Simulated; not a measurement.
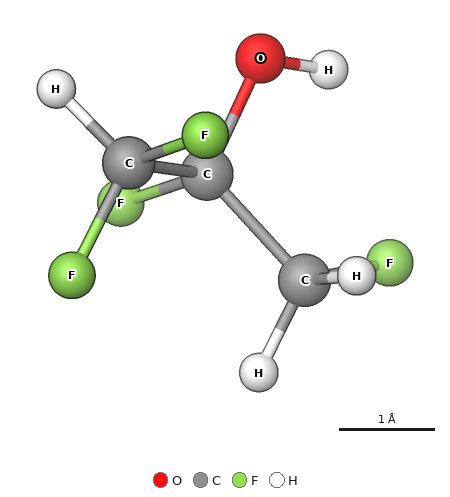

**Figure 1.** The starting structure (ball-and-stick view, seen at a tilt).

**Molecular dynamics of C$_{3}$H$_{4}$F$_{4}$O (part 1 of 3)**

C$_{3}$H$_{4}$F$_{4}$O, SMILES OC(F)(CF)C(F)F, computed with RKS r2SCAN/6-31G*.

The geometry comes from this level: PBE0-D4/def2-TZVP.

**Input file**
```yaml
crystal:
  periodic: [false, false, false]
  atoms:
    - {symbol: O, position_ang: [0.492227, 0.707530, 1.369670]}
    - {symbol: C, position_ang: [-0.238311, 0.143182, 0.368182]}
    - {symbol: F, position_ang: [-1.589684, 0.283112, 0.632209]}
    - {symbol: C, position_ang: [0.047608, 0.767119, -0.987991]}
    - {symbol: F, position_ang: [0.096813, 2.138417, -0.823571]}
    - {symbol: C, position_ang: [0.035012, -1.360228, 0.393538]}
    - {symbol: F, position_ang: [1.338167, -1.596599, 0.137468]}
    - {symbol: F, position_ang: [-0.691456, -1.963349, -0.573178]}
    - {symbol: H, position_ang: [0.542433, 1.657915, 1.208191]}
    - {symbol: H, position_ang: [1.016642, 0.429799, -1.360272]}
    - {symbol: H, position_ang: [-0.744517, 0.524691, -1.695921]}
    - {symbol: H, position_ang: [-0.227835, -1.786791, 1.365575]}
basis:
  gaussian: {orbitals: "6-31G*"}
hamiltonian: {xc: {name: r2SCAN}}
md: {timestep: 1 fs, n_steps: 50, ensemble: nvt_nose_hoover, temperature: 1500, initial_velocities: maxwell_boltzmann, seed: 743}
```

Machine: 4 threads of Intel Xeon, 15 GiB of memory available, shared host.

Launch command:
```bash
dft run in.yaml --threads 4 --pin off --events-out ev --progress --plain --max-ram 11315MiB
```

**The program's output**
```
Functional definition: r2SCAN
  name "r2SCAN"
  cite "Furness, Kaplan, Ning, Perdew & Sun, J. Phys. Chem. Lett. 11, 8208 (2020) doi:10.1021/acs.jpclett.0c02405"
  cite "Furness, Kaplan, Ning, Perdew & Sun, J. Phys. Chem. Lett. 11, 9248 (2020) doi:10.1021/acs.jpclett.0c03077"
  parent r2scan
  parameter k0 = 0.174
  parameter k1 = 0.065
  parameter a1 = 4.9479
  exchange = r2scan_x(k0 = k0, k1 = k1, a1 = a1)
  correlation = r2scan_c
1316 factors; their error is unknown
mean field evaluation 1: about -16078.6106 eV, gradient 5.1e1 eV
mean field evaluation 2: about -16075.1648 eV, gradient 6.9e1 eV
mean field evaluation 4: about -16082.7543 eV, gradient 2.3e0 eV
mean field evaluation 8: about -16082.7772 eV, gradient 8.6e-2 eV
mean field evaluation 16: about -16082.6683 eV, gradient 3.3e-4 eV
mean field -16082.66827808 eV, -591.0271579954 hartree, gradient 5.9e-5 eV, S^2 0.000000; 0 other end points of the search recorded, 0 dependent functions left out
the calculation of the forces begins
reference -16082.66828313 eV, -591.0271581809 hartree; 33, 33 occupied and 95, 95 virtual orbitals, 1316 factors
md step     0: t =     0.00 fs  T =  1500.0 K  F+E_penalty+E_count = -16082.66827808 eV  E_kin = 1.938900 eV  conserved = -16080.72937810 eV  (29 SCF iters)
these checks for a lower state are left out or cut short: starts, cluster_reference, orbital_swaps, neighbouring_geometries, increment
1316 factors; their error is unknown
mean field -16082.54242896 eV, -591.0225331254 hartree, gradient 2.7e-5 eV, S^2 0.000000; 0 other end points of the search recorded, 0 dependent functions left out
the calculation of the forces begins
reference -16082.54243399 eV, -591.0225333104 hartree; 33, 33 occupied and 95, 95 virtual orbitals, 1316 factors
md step     1: t =     1.00 fs  T =  1412.2 K  F+E_penalty+E_count = -16082.54242896 eV  E_kin = 1.825389 eV  conserved = -16080.71704222 eV  (30 SCF iters)
[... from here on the SCF iterations and repeated set-up lines of each step are left out, up to the last step ...]
md step     2: t =     2.00 fs  T =  1220.6 K  F+E_penalty+E_count = -16082.27960900 eV  E_kin = 1.577727 eV  conserved = -16080.70190961 eV  (31 SCF iters)
md step     3: t =     3.00 fs  T =  1079.6 K  F+E_penalty+E_count = -16082.09691080 eV  E_kin = 1.395495 eV  conserved = -16080.70151786 eV  (31 SCF iters)
md step     4: t =     4.00 fs  T =  1007.8 K  F+E_penalty+E_count = -16082.01149420 eV  E_kin = 1.302717 eV  conserved = -16080.70902239 eV  (31 SCF iters)
md step     5: t =     5.00 fs  T =   926.3 K  F+E_penalty+E_count = -16081.91190192 eV  E_kin = 1.197391 eV  conserved = -16080.71497007 eV  (31 SCF iters)
md step     6: t =     6.00 fs  T =   775.6 K  F+E_penalty+E_count = -16081.71295672 eV  E_kin = 1.002572 eV  conserved = -16080.71111628 eV  (31 SCF iters)
md step     7: t =     7.00 fs  T =   622.0 K  F+E_penalty+E_count = -16081.49726713 eV  E_kin = 0.804024 eV  conserved = -16080.69428568 eV  (31 SCF iters)
md step     8: t =     8.00 fs  T =   616.0 K  F+E_penalty+E_count = -16081.49362399 eV  E_kin = 0.796215 eV  conserved = -16080.69882086 eV  (31 SCF iters)
md step     9: t =     9.00 fs  T =   724.0 K  F+E_penalty+E_count = -16081.64741859 eV  E_kin = 0.935871 eV  conserved = -16080.71346155 eV  (31 SCF iters)
md step    10: t =    10.00 fs  T =   795.0 K  F+E_penalty+E_count = -16081.74072071 eV  E_kin = 1.027602 eV  conserved = -16080.71570370 eV  (31 SCF iters)
md step    11: t =    11.00 fs  T =   784.8 K  F+E_penalty+E_count = -16081.72115141 eV  E_kin = 1.014495 eV  conserved = -16080.71003654 eV  (31 SCF iters)
md step    12: t =    12.00 fs  T =   754.5 K  F+E_penalty+E_count = -16081.67291472 eV  E_kin = 0.975217 eV  conserved = -16080.70194831 eV  (31 SCF iters)
md step    13: t =    13.00 fs  T =   781.0 K  F+E_penalty+E_count = -16081.70824813 eV  E_kin = 1.009559 eV  conserved = -16080.70390745 eV  (31 SCF iters)
md step    14: t =    14.00 fs  T =   838.8 K  F+E_penalty+E_count = -16081.79424447 eV  E_kin = 1.084286 eV  conserved = -16080.71629929 eV  (31 SCF iters)
md step    15: t =    15.00 fs  T =   813.5 K  F+E_penalty+E_count = -16081.76242348 eV  E_kin = 1.051492 eV  conserved = -16080.71851338 eV  (31 SCF iters)
md step    16: t =    16.00 fs  T =   701.7 K  F+E_penalty+E_count = -16081.60049176 eV  E_kin = 0.907056 eV  conserved = -16080.70224752 eV  (31 SCF iters)
md step    17: t =    17.00 fs  T =   638.9 K  F+E_penalty+E_count = -16081.52031907 eV  E_kin = 0.825801 eV  conserved = -16080.70451103 eV  (31 SCF iters)
md step    18: t =    18.00 fs  T =   625.7 K  F+E_penalty+E_count = -16081.50942072 eV  E_kin = 0.808744 eV  conserved = -16080.71187992 eV  (50 SCF iters)
md step    19: t =    19.00 fs  T =   596.8 K  F+E_penalty+E_count = -16081.46505330 eV  E_kin = 0.771442 eV  conserved = -16080.70607895 eV  (31 SCF iters)
md step    20: t =    20.00 fs  T =   584.6 K  F+E_penalty+E_count = -16081.44659155 eV  E_kin = 0.755703 eV  conserved = -16080.70467217 eV  (31 SCF iters)
md step    21: t =    21.00 fs  T =   607.3 K  F+E_penalty+E_count = -16081.47740365 eV  E_kin = 0.784933 eV  conserved = -16080.70767866 eV  (31 SCF iters)
md step    22: t =    22.00 fs  T =   640.5 K  F+E_penalty+E_count = -16081.51949620 eV  E_kin = 0.827873 eV  conserved = -16080.70842201 eV  (31 SCF iters)
md step    23: t =    23.00 fs  T =   669.8 K  F+E_penalty+E_count = -16081.55691392 eV  E_kin = 0.865726 eV  conserved = -16080.70975666 eV  (31 SCF iters)
md step    24: t =    24.00 fs  T =   681.0 K  F+E_penalty+E_count = -16081.57069431 eV  E_kin = 0.880289 eV  conserved = -16080.71090055 eV  (31 SCF iters)
md step    25: t =    25.00 fs  T =   689.8 K  F+E_penalty+E_count = -16081.57209418 eV  E_kin = 0.891617 eV  conserved = -16080.70302800 eV  (31 SCF iters)
md step    26: t =    26.00 fs  T =   744.1 K  F+E_penalty+E_count = -16081.64945935 eV  E_kin = 0.961836 eV  conserved = -16080.71242943 eV  (31 SCF iters)
md step    27: t =    27.00 fs  T =   765.4 K  F+E_penalty+E_count = -16081.68050015 eV  E_kin = 0.989388 eV  conserved = -16080.71839630 eV  (31 SCF iters)
md step    28: t =    28.00 fs  T =   689.4 K  F+E_penalty+E_count = -16081.57016144 eV  E_kin = 0.891103 eV  conserved = -16080.70882844 eV  (31 SCF iters)
md step    29: t =    29.00 fs  T =   601.2 K  F+E_penalty+E_count = -16081.44457717 eV  E_kin = 0.777176 eV  conserved = -16080.69947227 eV  (31 SCF iters)
md step    30: t =    30.00 fs  T =   602.0 K  F+E_penalty+E_count = -16081.44343745 eV  E_kin = 0.778210 eV  conserved = -16080.69954275 eV  (31 SCF iters)
md step    31: t =    31.00 fs  T =   689.4 K  F+E_penalty+E_count = -16081.56410325 eV  E_kin = 0.891155 eV  conserved = -16080.70977821 eV  (31 SCF iters)
md step    32: t =    32.00 fs  T =   753.4 K  F+E_penalty+E_count = -16081.65386180 eV  E_kin = 0.973856 eV  conserved = -16080.71975363 eV  (31 SCF iters)
md step    33: t =    33.00 fs  T =   703.5 K  F+E_penalty+E_count = -16081.57848109 eV  E_kin = 0.909349 eV  conserved = -16080.71192766 eV  (31 SCF iters)
md step    34: t =    34.00 fs  T =   637.1 K  F+E_penalty+E_count = -16081.47040459 eV  E_kin = 0.823519 eV  conserved = -16080.69258434 eV  (31 SCF iters)
md step    35: t =    35.00 fs  T =   711.0 K  F+E_penalty+E_count = -16081.57682801 eV  E_kin = 0.918986 eV  conserved = -16080.70656928 eV  (31 SCF iters)
md step    36: t =    36.00 fs  T =   816.9 K  F+E_penalty+E_count = -16081.72480001 eV  E_kin = 1.055874 eV  conserved = -16080.72119749 eV  (31 SCF iters)
md step    37: t =    37.00 fs  T =   800.1 K  F+E_penalty+E_count = -16081.69298034 eV  E_kin = 1.034248 eV  conserved = -16080.71486106 eV  (31 SCF iters)
md step    38: t =    38.00 fs  T =   698.1 K  F+E_penalty+E_count = -16081.54819274 eV  E_kin = 0.902380 eV  conserved = -16080.70561601 eV  (31 SCF iters)
md step    39: t =    39.00 fs  T =   614.8 K  F+E_penalty+E_count = -16081.43184273 eV  E_kin = 0.794666 eV  conserved = -16080.70029930 eV  (31 SCF iters)
md step    40: t =    40.00 fs  T =   614.4 K  F+E_penalty+E_count = -16081.42927190 eV  E_kin = 0.794110 eV  conserved = -16080.70149384 eV  (31 SCF iters)
md step    41: t =    41.00 fs  T =   676.8 K  F+E_penalty+E_count = -16081.51696791 eV  E_kin = 0.874828 eV  conserved = -16080.71195150 eV  (31 SCF iters)
md step    42: t =    42.00 fs  T =   703.7 K  F+E_penalty+E_count = -16081.55172641 eV  E_kin = 0.909634 eV  conserved = -16080.71573190 eV  (30 SCF iters)
md step    43: t =    43.00 fs  T =   678.4 K  F+E_penalty+E_count = -16081.50303730 eV  E_kin = 0.876959 eV  conserved = -16080.70365548 eV  (30 SCF iters)
md step    44: t =    44.00 fs  T =   692.2 K  F+E_penalty+E_count = -16081.52092900 eV  E_kin = 0.894795 eV  conserved = -16080.70772270 eV  (30 SCF iters)
md step    45: t =    45.00 fs  T =   735.9 K  F+E_penalty+E_count = -16081.57397968 eV  E_kin = 0.951277 eV  conserved = -16080.70858204 eV  (30 SCF iters)
md step    46: t =    46.00 fs  T =   780.2 K  F+E_penalty+E_count = -16081.62609551 eV  E_kin = 1.008534 eV  conserved = -16080.70810736 eV  (30 SCF iters)
md step    47: t =    47.00 fs  T =   819.9 K  F+E_penalty+E_count = -16081.67395914 eV  E_kin = 1.059766 eV  conserved = -16080.70977524 eV  (30 SCF iters)
md step    48: t =    48.00 fs  T =   839.1 K  F+E_penalty+E_count = -16081.69316550 eV  E_kin = 1.084664 eV  conserved = -16080.70941398 eV  (30 SCF iters)
md step    49: t =    49.00 fs  T =   833.1 K  F+E_penalty+E_count = -16081.68068848 eV  E_kin = 1.076881 eV  conserved = -16080.71020160 eV  (31 SCF iters)
these checks for a lower state are left out or cut short: starts, cluster_reference, orbital_swaps, neighbouring_geometries, increment
1316 factors; their error is unknown
mean field -16081.62357304 eV, -590.9887657934 hartree, gradient 9.5e-6 eV, S^2 0.000000; 0 other end points of the search recorded, 0 dependent functions left out
the calculation of the forces begins
reference -16081.62357829 eV, -590.9887659864 hartree; 33, 33 occupied and 95, 95 virtual orbitals, 1316 factors
1316 factors; their error is unknown
mean field evaluation 416: about -16081.6236 eV, gradient 2.8e-3 eV
mean field -16081.62357304 eV, -590.9887657934 hartree, gradient 8.8e-6 eV, S^2 0.000000; 1 other end points of the search recorded, 0 dependent functions left out
the calculation of the forces begins
reference -16081.62357829 eV, -590.9887659864 hartree; 33, 33 occupied and 95, 95 virtual orbitals, 1316 factors
md step    50: t =    50.00 fs  T =   792.2 K  F+E_penalty+E_count = -16081.62357304 eV  E_kin = 1.024040 eV  conserved = -16080.71136012 eV  (50 SCF iters)
```

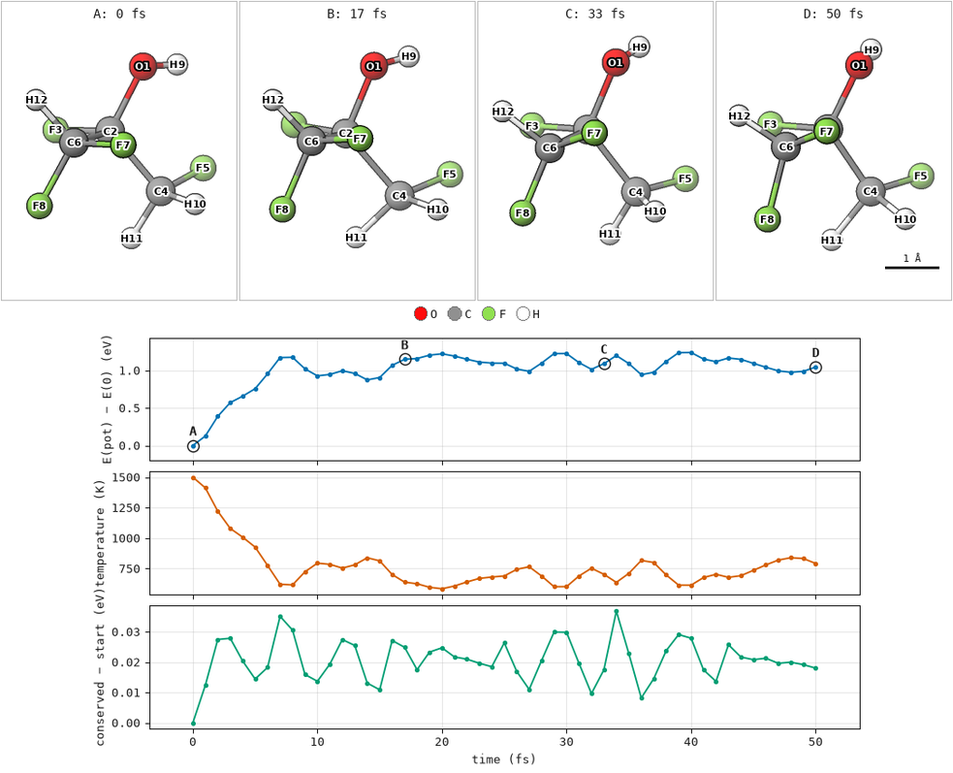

**Figure 2.** Frames of the molecular dynamics (ball-and-stick, seen at a tilt) above the curves, on which the letters mark them. The trajectory kept here has 51 frames over 50 fs. The temperature starts at 1500 K, ranges from 585 to 1500 K and averages 719 K over the second half. The potential energy ends 1.045 eV above its first value. The conserved quantity stays within 0.037 eV. After an unweighted best fit of the last frame on the first, the root-mean-square displacement is 0.27 Å.

```
Total energy: -16081.62357829 eV, -590.9887659864 hartree
Atom 0 at     0.657718     0.623426     1.367429 Å, force     0.306333     0.434240     0.521301 eV/Å
Atom 1 at    -0.151599     0.170729     0.401617 Å, force    -3.265439    -0.427630    -1.381873 eV/Å
Atom 2 at    -1.550453     0.344502     0.798051 Å, force     0.834399     0.200097     0.180170 eV/Å
Atom 3 at    -0.119509     0.797844    -0.964701 Å, force    -0.024213    -0.129171    -3.746674 eV/Å
Atom 4 at     0.051860     2.204638    -0.990678 Å, force    -0.769013    -0.989093     0.788872 eV/Å
Atom 5 at    -0.059146    -1.364538     0.345750 Å, force    -1.751063     0.692296    -1.922684 eV/Å
Atom 6 at     1.183176    -1.633850     0.407298 Å, force     4.245582    -1.381328     0.563185 eV/Å
Atom 7 at    -0.496559    -2.009195    -0.843826 Å, force    -0.296484     1.420368     1.142398 eV/Å
Atom 8 at     0.346495     1.526291     1.568614 Å, force     0.256233     0.032324    -0.085598 eV/Å
Atom 9 at     0.720316     0.462494    -1.640000 Å, force    -0.309144    -0.273076     1.164492 eV/Å
Atom 10 at    -1.061643     0.425856    -1.611739 Å, force     1.605385     1.215770     1.793447 eV/Å
Atom 11 at    -0.609380    -1.736104     1.169058 Å, force    -0.832576    -0.794796     0.982963 eV/Å
Dipole moment:     0.023455     0.071678     0.133324 e Å
```

**Trajectory as extended XYZ (Å, eV, eV/Å), 38 of the 51 frames kept, from step=0 to step=50**
```
12
Properties=species:S:1:pos:R:3:forces:R:3 step=0 time_fs=0.0 energy=-16082.66828 temperature=1500.0
O     0.4922    0.7075    1.3697    0.3903  -0.2678   0.4189
C    -0.2383    0.1432    0.3682    0.1426  -0.1941  -0.2599
F    -1.5897    0.2831    0.6322   -0.5325   0.0142   0.0194
C     0.0476    0.7671   -0.9880    0.0072  -0.3046  -0.0907
F     0.0968    2.1384   -0.8236    0.0101   0.4743   0.1870
C     0.0350   -1.3602    0.3935   -0.1845   0.2009   0.4442
F     1.3382   -1.5966    0.1375    0.5818   0.0009  -0.0889
F    -0.6915   -1.9633   -0.5732   -0.3669  -0.1200  -0.4179
H     0.5424    1.6579    1.2082   -0.0466   0.4059  -0.1941
H     1.0166    0.4298   -1.3603    0.1255  -0.0920  -0.0463
H    -0.7445    0.5247   -1.6959   -0.0895  -0.0852  -0.0935
H    -0.2278   -1.7868    1.3656   -0.0375  -0.0324   0.1218
12
Properties=species:S:1:pos:R:3:forces:R:3 step=1 time_fs=1.0 energy=-16082.54243 temperature=1412.2
O     0.4855    0.6886    1.3713    0.7125   2.0666   0.1541
C    -0.2414    0.1400    0.3709    0.1490  -0.3035  -0.5702
F    -1.5905    0.2901    0.6413   -0.5610  -0.0333  -0.0854
C     0.0501    0.7659   -0.9918    0.4837   0.3957   0.7176
F     0.0933    2.1547   -0.8358    0.3961  -0.0099   0.3534
C     0.0291   -1.3655    0.3898    0.0613   0.0255   1.4850
F     1.3467   -1.6039    0.1424    0.0908   0.0837   0.0453
F    -0.6832   -1.9598   -0.5712   -0.6153  -0.3856  -0.8434
H     0.5367    1.6847    1.1816   -0.1043  -1.6125   0.2688
H     0.9806    0.3906   -1.4117    0.4376   0.1082   0.1369
H    -0.7212    0.5957   -1.6812   -1.3709  -0.6468  -0.9776
H    -0.2589   -1.7982    1.3872    0.3204   0.3118  -0.6844
12
Properties=species:S:1:pos:R:3:forces:R:3 step=3 time_fs=3.0 energy=-16082.09691 temperature=1079.6
O     0.4735    0.6552    1.3748    1.1259   3.7295  -0.0273
C    -0.2473    0.1327    0.3748    0.0705  -0.5120  -1.0324
F    -1.5930    0.3041    0.6594   -0.5441  -0.1316  -0.2835
C     0.0564    0.7647   -0.9973    0.1462   0.8142   0.4342
F     0.0869    2.1872   -0.8596    1.0804  -0.7200   0.7000
C     0.0175   -1.3761    0.3863    0.7041   0.1242   2.5307
F     1.3637   -1.6184    0.1524   -0.7571   0.2346   0.2718
F    -0.6677   -1.9534   -0.5687   -1.0938  -0.9218  -1.6427
H     0.5224    1.6832    1.1392   -0.0308  -2.6291   0.8028
H     0.9221    0.3175   -1.5084    0.4849   0.5836   0.6127
H    -0.7215    0.7159   -1.6844   -1.9281  -1.1252  -1.0592
H    -0.3092   -1.8100    1.4063    0.7418   0.5536  -1.3071
```
